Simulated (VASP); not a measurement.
# Where the states of NbSi₂ lie

NbSi₂ (space group P6₂22, No. 180); a = 4.793 Å and c = 6.577 Å. Computed with r²SCAN in VASP (a plane-wave cutoff of 450 eV and 11 × 11 × 7 k-points). The cell was relaxed with r²SCAN. Zero is the Fermi level.

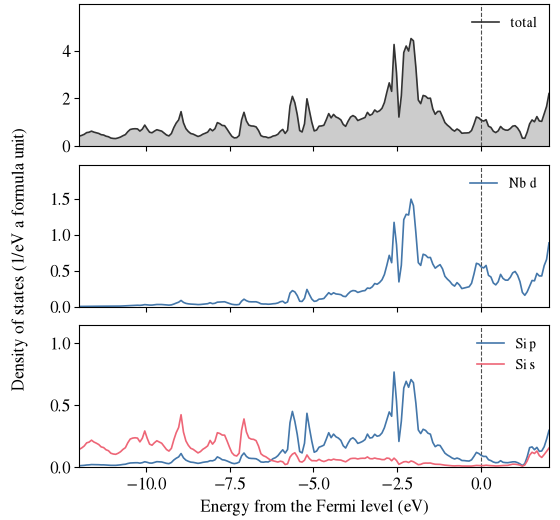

The density of states at the Fermi level is 1.1 per eV and formula unit. By $\gamma = \pi^2 k_B^2 N(E_F)/3$ this means an electronic heat capacity of 2.6 mJ/(mol K²) times the temperature, before electron–phonon coupling raises it. The curves by orbital count only what lies inside spheres round the atoms.

Measured cost: 9.2 min on 2 MPI ranks of Intel Xeon Platinum 8488C (Sapphire Rapids), shared host (VASP, SCF and DOS, r2SCAN, NbSi2, 9 atoms, k-mesh 11×11×7, cutoff 450 eV).
